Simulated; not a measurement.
## SrSi: geometry relaxation (part 1 of 2)

SrSi (Cmcm, 8 atoms in the cell), computed with DFT PBEsol, scalar-relativistic, plane waves, PAW, no spin polarisation.

The structure derives from an entry of the Crystallography Open Database. It belongs to a series of runs on one base structure; here: uniaxial strain along c, a, b and atoms relaxed: +1.5 %. Figures and captions count atoms from 1; the log counts them from 0 in places.

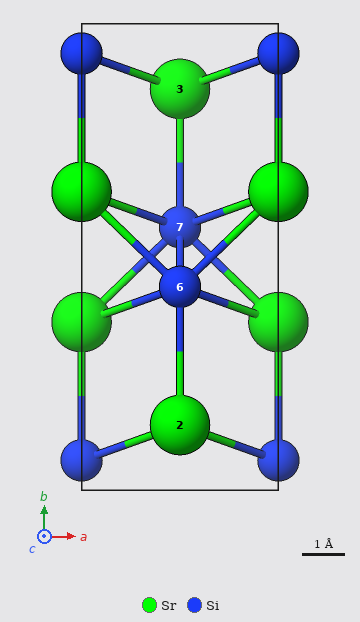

The structure as given in the input (ball-and-stick view of the cell of the calculation, along the c axis; atoms are numbered from 1 in the order of the input). An atom can appear more than once, as a periodic image. Near neighbours in the periodic cell (some may lie outside the picture): Sr has 7 Si at 3.23 to 3.32 Å; Si has 2 Si at 2.49 Å and 7 Sr at 3.23 to 3.32 Å.

## Input
```yaml
crystal:
  lattice:
    - [4.7295218179, 0.0, 0.0]
    - [0.0, 11.2107423078, 0.0]
    - [0.0, 0.0, 4.0621923075]
  atoms:
    - { symbol: Sr, position: [0.0, 0.3602666466, 0.25] }
    - { symbol: Sr, position: [0.5, 0.1397333534, 0.75] }
    - { symbol: Sr, position: [0.5, 0.8602666466, 0.25] }
    - { symbol: Sr, position: [0.0, 0.6397333534, 0.75] }
    - { symbol: Si, position: [0.0, 0.0640313202, 0.25] }
    - { symbol: Si, position: [0.5, 0.4359686798, 0.75] }
    - { symbol: Si, position: [0.5, 0.5640313202, 0.25] }
    - { symbol: Si, position: [0.0, 0.9359686798, 0.75] }
basis:
  ecutwfc: 420
kpoints:
  mp_grid: { grid: [8, 4, 10] }
hamiltonian:
  xc: pbesol
scf:
  occupations: { method: gaussian, width: 0.1 }
output:
  forces: true
  stress: true
  eigenvalues: true
  write_density: true
  write_potential: true
  elf: true
  volumetric_format: npy
relax:
  adjacent_minimum: "off"
  f_tol: 0.008
  max_steps: 40
  cell: { stress_tol: 0.015, fix: [c, angles] }
```

Launch command:
```bash
dft run input.yaml --threads 1 --pin off --max-ram 2560MiB --backend cpu --events-out ev --progress --plain --runs-dir out
```

## The program's output
```
Engine: dft, aarch64-unknown-linux-gnu
Pseudopotentials: kind: paw
Pseudopotential: Sr, paw, valence charge 10, recommended cutoff 420 eV (normal), Sr.paw
Pseudopotential: Si, paw, valence charge 4, recommended cutoff 420 eV (normal), Si.paw
Functional definition: PBEsol
  exchange = pbesol_x
  correlation = pbesol_c
Crystal: 8 atoms, lattice volume = 215.383 Å³
Basis set: ecut = 420 eV, 4207 PW (Γ), exchange–correlation on 64×150×60 points (8 copies of the dense FFT grid, shifted against one another)
Bands: 36, of which v1, the nominal top of the filled ones, is band 28 counted from 1 (27 counted from 0)
Symmetry: 16 space group operations
Space group: Cmcm (ITA 63), of the structure as read, at distance tolerance 6.0e-5 Å
k-points: 90 of 320
Non-local potential: Sr, projectors of the file, l = 0: 3, l = 1: 2, l = 2: 2
Non-local potential: Si, projectors of the file, l = 0: 2, l = 1: 2, l = 2: 2
PAW form: soft (Blöchl's): semilocal exchange-correlation on the pseudo side does not see the compensation charge
PAW frozen core: Sr, regenerated for the run's functional, and the local potential with it (the file was generated under x = pbe(κ = 0.804, μ = 0.2195149727645171), c = pbe(β = 0.06672455060314922))
PAW frozen core: Si, regenerated for the run's functional, and the local potential with it (the file was generated under x = pbe(κ = 0.804, μ = 0.2195149727645171), c = pbe(β = 0.06672455060314922))
PAW one-centre angular grid: Sr, 110 points (default); XC on 64 Gauss nodes
PAW one-centre angular grid: Si, 110 points (default); XC on 64 Gauss nodes
Initial density: superposition of atomic densities (neutral atoms: chi_scale 0, normalization atom), corrected by the library's trained network
Initial wavefunctions: pseudopotential atomic-orbital guess
Functional: x = pbesol(κ = 0.804, μ = 0.12345679012345678), c = pbesol(β = 0.046)
SCF iter   1: F=—  HF=-16458.986410 eV  |F-HF|=—  |Δ(HF+E_count)|=         —  Δρ=3.55e-3  dr2=8.13e-2  ethr=1.77e-3  ⟨swp⟩=11.3  Hψ=19825  notcnv=0
preconditioner: auto → Kerker (q_TF=auto, 2.180 Å⁻¹)  [metal: Δε(μ)=0.035 eV  Ē_g=5.368 eV  σ=0.100 eV  W_gap=0.19  n_scr=42 (ndim 8)  ℏωp=12.4 eV  f_vac=0.000  D(μ)=3.12/eV (n_scr^D=12)]
SCF iter   2: F=—  HF=-16458.970892 eV  |F-HF|=—  |Δ(HF+E_count)|=   1.55e-2  Δρ=2.10e-3  dr2=3.00e-2  ethr=1.45e-4  ⟨swp⟩=1.6  Hψ=4876  notcnv=0  defer=2
SCF iter   3: F=—  HF=-16458.963345 eV  |F-HF|=—  |Δ(HF+E_count)|=   7.55e-3  Δρ=2.85e-4  dr2=1.52e-4  ethr=5.35e-5  ⟨swp⟩=2.0  Hψ=4096  notcnv=0  defer=2
SCF iter   4: F=—  HF=-16458.963401 eV  |F-HF|=—  |Δ(HF+E_count)|=   5.57e-5  Δρ=7.96e-5  dr2=2.46e-5  ethr=2.71e-7  ⟨swp⟩=2.3  Hψ=5435  notcnv=0  defer=2
SCF iter   5: F=—  HF=-16458.963460 eV  |F-HF|=—  |Δ(HF+E_count)|=   5.90e-5  Δρ=2.12e-5  dr2=1.43e-6  ethr=4.39e-8  ⟨swp⟩=2.0  Hψ=3896  notcnv=0  defer=5
SCF iter   6: F=-16458.963460 eV  HF=-16458.963460 eV  |F-HF|=9.99e-9  |Δ(HF+E_count)|=   3.63e-7  Δρ=5.03e-6  dr2=9.69e-8  ethr=1.79e-10  ⟨swp⟩=17.3  Hψ=29761  notcnv=0
SCF 1 converged in 6 iterations: F = -16458.963460 eV  dr2 = 9.69e-8
  greatest PAW one-centre occupation: 0.987 electrons in one spin orbital (limit 2), on the Sr atom at site 3 (counted from 0), in its partial waves of l = 0
relax step   1: F+E_penalty+E_count = -16458.96346017 eV  Δ(F+E_penalty+E_count) = +0.000e0 eV  max|allowed force component| = 2.421e-2 eV/Å  Δτ_max = 0.0000 Å  P = -0.419 GPa  Ω = 215.383 Å³  fix = [c, alpha, beta, gamma]  reactions: c -1.325 GPa  (6 SCF iters, dr2 threshold 1.00e-7 eV, accepted)
Crystal: 8 atoms, lattice volume = 215.733 Å³
Initial density: handed on by an earlier stage of this run
Initial wavefunctions: those handed on with the density
iter 1 solved again at ethr=1.23e-6 eV; its pass at ethr=3.10e-3 eV (dr2=6.91e-4 eV) is discarded
SCF iter   1: F=—  HF=-16458.963853 eV  |F-HF|=—  |Δ(HF+E_count)|=         —  Δρ=3.33e-4  dr2=9.24e-4  ethr=1.23e-6  ⟨swp⟩=3.2  Hψ=17411  notcnv=0
preconditioner: auto → Kerker (q_TF=auto, 2.179 Å⁻¹)  [metal: Δε(μ)=0.044 eV  Ē_g=5.435 eV  σ=0.100 eV  W_gap=0.23  n_scr=42 (ndim 8)  ℏωp=12.4 eV  f_vac=0.000  D(μ)=2.92/eV (n_scr^D=12)]
SCF iter   2: F=—  HF=-16458.963712 eV  |F-HF|=—  |Δ(HF+E_count)|=   1.41e-4  Δρ=1.92e-4  dr2=3.44e-4  ethr=1.23e-6  ⟨swp⟩=1.7  Hψ=3783  notcnv=0
SCF iter   3: F=—  HF=-16458.963618 eV  |F-HF|=—  |Δ(HF+E_count)|=   9.39e-5  Δρ=3.55e-5  dr2=9.26e-6  ethr=6.14e-7  ⟨swp⟩=2.0  Hψ=4108  notcnv=0
SCF iter   4: F=—  HF=-16458.963674 eV  |F-HF|=—  |Δ(HF+E_count)|=   5.61e-5  Δρ=1.45e-5  dr2=7.16e-7  ethr=1.65e-8  ⟨swp⟩=2.2  Hψ=5253  notcnv=0
SCF iter   5: F=—  HF=-16458.963674 eV  |F-HF|=—  |Δ(HF+E_count)|=   9.38e-8  Δρ=4.24e-6  dr2=3.69e-8  ethr=1.28e-9  ⟨swp⟩=2.5  Hψ=5328  notcnv=0
SCF iter   6: F=-16458.963674 eV  HF=-16458.963674 eV  |F-HF|=8.77e-10  |Δ(HF+E_count)|=   9.08e-9  Δρ=8.98e-7  dr2=3.58e-9  ethr=6.54e-11  ⟨swp⟩=10.9  Hψ=23480  notcnv=0
SCF 2 converged in 6 iterations: F = -16458.963674 eV  dr2 = 3.58e-9
relax step   2: F+E_penalty+E_count = -16458.96367397 eV  Δ(F+E_penalty+E_count) = -2.138e-4 eV  max|allowed force component| = 1.112e-2 eV/Å  Δτ_max = 0.0067 Å  P = -0.455 GPa  Ω = 215.733 Å³  energy of the carried Pulay correction = -2.358e-5 eV  fix = [c, alpha, beta, gamma]  reactions: c -1.316 GPa  (6 SCF iters, dr2 threshold 3.66e-8 eV, accepted)
Crystal: 8 atoms, lattice volume = 215.612 Å³
iter 1 solved again at ethr=1.15e-7 eV; its pass at ethr=3.10e-3 eV (dr2=6.47e-5 eV) is discarded
SCF iter   1: F=—  HF=-16458.963713 eV  |F-HF|=—  |Δ(HF+E_count)|=         —  Δρ=1.07e-4  dr2=8.67e-5  ethr=1.15e-7  ⟨swp⟩=3.3  Hψ=18475  notcnv=0
preconditioner: auto → Kerker (q_TF=auto, 2.179 Å⁻¹)  [metal: Δε(μ)=0.044 eV  Ē_g=5.430 eV  σ=0.100 eV  W_gap=0.24  n_scr=42 (ndim 8)  ℏωp=12.4 eV  f_vac=0.000  D(μ)=2.97/eV (n_scr^D=12)]
SCF iter   2: F=—  HF=-16458.963756 eV  |F-HF|=—  |Δ(HF+E_count)|=   4.28e-5  Δρ=6.27e-5  dr2=3.35e-5  ethr=1.15e-7  ⟨swp⟩=1.3  Hψ=3313  notcnv=0
SCF iter   3: F=—  HF=-16458.963749 eV  |F-HF|=—  |Δ(HF+E_count)|=   6.52e-6  Δρ=1.04e-5  dr2=4.76e-7  ethr=5.98e-8  ⟨swp⟩=2.4  Hψ=4773  notcnv=0
SCF iter   4: F=—  HF=-16458.963748 eV  |F-HF|=—  |Δ(HF+E_count)|=   1.00e-6  Δρ=2.76e-6  dr2=2.39e-8  ethr=8.50e-10  ⟨swp⟩=2.2  Hψ=5045  notcnv=0
SCF iter   5: F=-16458.963748 eV  HF=-16458.963748 eV  |F-HF|=3.75e-10  |Δ(HF+E_count)|=   1.28e-9  Δρ=8.21e-7  dr2=1.81e-9  ethr=1.38e-11  ⟨swp⟩=10.8  Hψ=22408  notcnv=0
SCF 3 converged in 5 iterations: F = -16458.963748 eV  dr2 = 1.81e-9
relax step   3: F+E_penalty+E_count = -16458.96374812 eV  Δ(F+E_penalty+E_count) = -7.415e-5 eV  max|allowed force component| = 9.309e-4 eV/Å  Δτ_max = 0.0022 Å  P = -0.440 GPa  Ω = 215.612 Å³  energy of the carried Pulay correction = -1.539e-5 eV  fix = [c, alpha, beta, gamma]  reactions: c -1.315 GPa  (5 SCF iters, dr2 threshold 7.73e-9 eV, accepted)
Initial wavefunctions: pseudopotential atomic-orbital guess (no wavefunctions were taken with the density)
iter 1 solved again at ethr=7.35e-7 eV; its pass at ethr=3.10e-3 eV (dr2=4.11e-4 eV) is discarded
SCF iter   1: F=—  HF=-16458.963705 eV  |F-HF|=—  |Δ(HF+E_count)|=         —  Δρ=2.33e-6  dr2=8.15e-9  ethr=7.35e-7  ⟨swp⟩=3.4  Hψ=27266  notcnv=0
eigensolver tolerance schedule: the retry pair's looser diagonalisation over-reported the residual by 50489.19 of it (diagonalisation noise at an unbounded share of the residual, at the tolerance the schedule requests for it); recorded, not acted on — ethr = c·dr2/N_el stays at c = 1.0e-1
preconditioner: auto → Kerker (q_TF=auto, 2.179 Å⁻¹)  [metal: Δε(μ)=0.044 eV  Ē_g=5.431 eV  σ=0.100 eV  W_gap=0.24  n_scr=42 (ndim 8)  ℏωp=12.4 eV  f_vac=0.000  D(μ)=2.96/eV (n_scr^D=12)]
SCF iter   2: F=—  HF=-16458.963764 eV  |F-HF|=—  |Δ(HF+E_count)|=   5.98e-5  Δρ=1.24e-6  dr2=2.10e-9  ethr=1.45e-11  ⟨swp⟩=4.6  Hψ=11213  notcnv=0
SCF iter   3: F=—  HF=-16458.963764 eV  |F-HF|=—  |Δ(HF+E_count)|=  1.71e-10  Δρ=8.81e-7  dr2=1.20e-9  ethr=3.74e-12  ⟨swp⟩=1.0  Hψ=3240  notcnv=0
SCF iter   4: F=—  HF=-16458.963764 eV  |F-HF|=—  |Δ(HF+E_count)|=  1.67e-10  Δρ=2.55e-7  dr2=1.15e-10  ethr=2.15e-12  ⟨swp⟩=2.0  Hψ=5350  notcnv=0
SCF iter   5: F=—  HF=-16458.963764 eV  |F-HF|=—  |Δ(HF+E_count)|=  1.09e-11  Δρ=2.03e-7  dr2=5.62e-11  ethr=1.00e-12  ⟨swp⟩=1.0  Hψ=3240  notcnv=0
SCF iter   6: F=—  HF=-16458.963764 eV  |F-HF|=—  |Δ(HF+E_count)|=  3.64e-12  Δρ=1.10e-7  dr2=1.64e-11  ethr=1.00e-12  ⟨swp⟩=1.0  Hψ=3240  notcnv=0
SCF iter   7: F=-16458.963764 eV  HF=-16458.963764 eV  |F-HF|=0.00e0  |Δ(HF+E_count)|=    0.00e0  Δρ=4.51e-8  dr2=2.74e-12  ethr=1.00e-12  ⟨swp⟩=8.2  Hψ=16210  notcnv=0
SCF 4 converged in 7 iterations: F = -16458.963764 eV  dr2 = 2.74e-12
relax step   4: F+E_penalty+E_count = -16458.96376429 eV  Δ(F+E_penalty+E_count) = -1.617e-5 eV  max|allowed force component| = 9.338e-4 eV/Å  Δτ_max = 0.0000 Å  P = -0.439 GPa  Ω = 215.612 Å³  fix = [c, alpha, beta, gamma]  reactions: c -1.316 GPa  stress off target by 2.93e-3 GPa on what of the cell is left free  SCF on the basis re-selected at this cell (its energy is not comparable with the rows above)  (7 SCF iters)
```

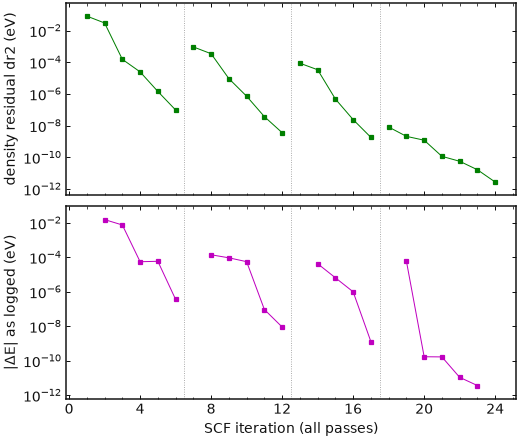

Convergence of the self-consistent field: density residual dr2 and size of the energy change against the SCF iteration. The dotted lines part the SCF passes of the relaxation: geometry steps, rejected trials and re-solves on a re-selected basis. The passes take 6, 6, 5 and 7 iterations.

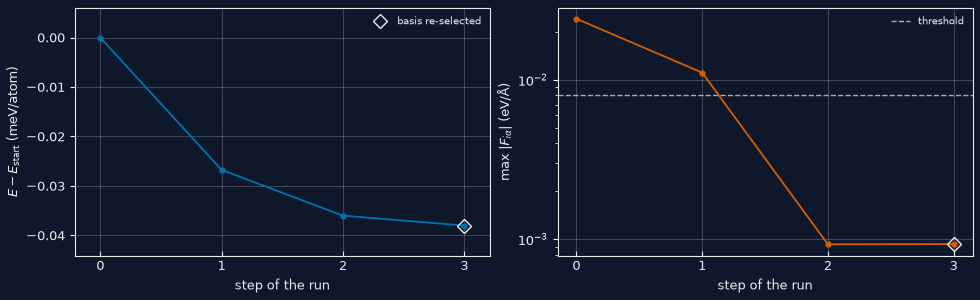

Progress of the relaxation, step by step (the first geometry is step 0 here and step 1 in the log). The largest moves relative to the cell, 0.004 Å, are those of Sr1, Sr2, Sr3 and Sr4. Largest moves by element: Sr 0.004 Å, Si 0.001 Å. Cell: a 4.730 → 4.734 Å (+0.1 %), b 11.211 → 11.213 Å (0.0 %), c stays at 4.062 Å. Volume +0.1 %. Among the contacts that change: Sr1–Si5 3.321 → 3.327 Å. The space group stays Cmcm (No. 63). After 2 geometry steps the energy has fallen by next to nothing (0.0 meV per atom). The largest force component goes from 0.024 to 0.00093 eV/Å. The pressure goes from −0.42 to −0.44 GPa. A last SCF at the same geometry on a re-selected plane-wave basis shifts the energy by next to nothing (0.0 meV per atom). (Atoms are counted from 1 in the order of the input.)

```
basis re-selected at this cell: Δ(F+E_penalty+E_count) = -1.617e-5 eV, ΔP = +0.000 GPa vs the last step (what re-selecting the basis moved, of the pressure what is left beyond the Pulay correction that the steps carried, after the strain that the cell walked since its last selection, with what the two solves' SCF thresholds leave and, on support functions, any second-order correction that the steps lacked; it is no measure of the basis error at this ecutwfc). This SCF's stress stands 2.93e-3 GPa from its target on what of the cell is left free (relax.cell.stress_tol is 1.50e-2 GPa) and its largest allowed force component is 9.34e-4 eV/Å (relax.f_tol is 8.00e-3 eV/Å): within both
SCF converged after 7 iterations
Free energy (F): -16458.963764 eV
Harris-Foulkes:  -16458.963764 eV  (|F-HF|=0.00e0)
Internal energy: -16458.948946 eV  (E = F + TS)
E sigma→0 (E₀):  -16458.956355 eV
Entropy (-TS):   -0.014818 eV (-1.852 meV/atom)
Fermi energy:    7.933580 eV
```

The PBEsol cell relaxation behind this (8 atoms in its input) took 3.3 min of wall time on one thread of Arm Neoverse V1, with a peak memory of 0.75 GiB. The host was shared, so the time is rough. The program was a development build.
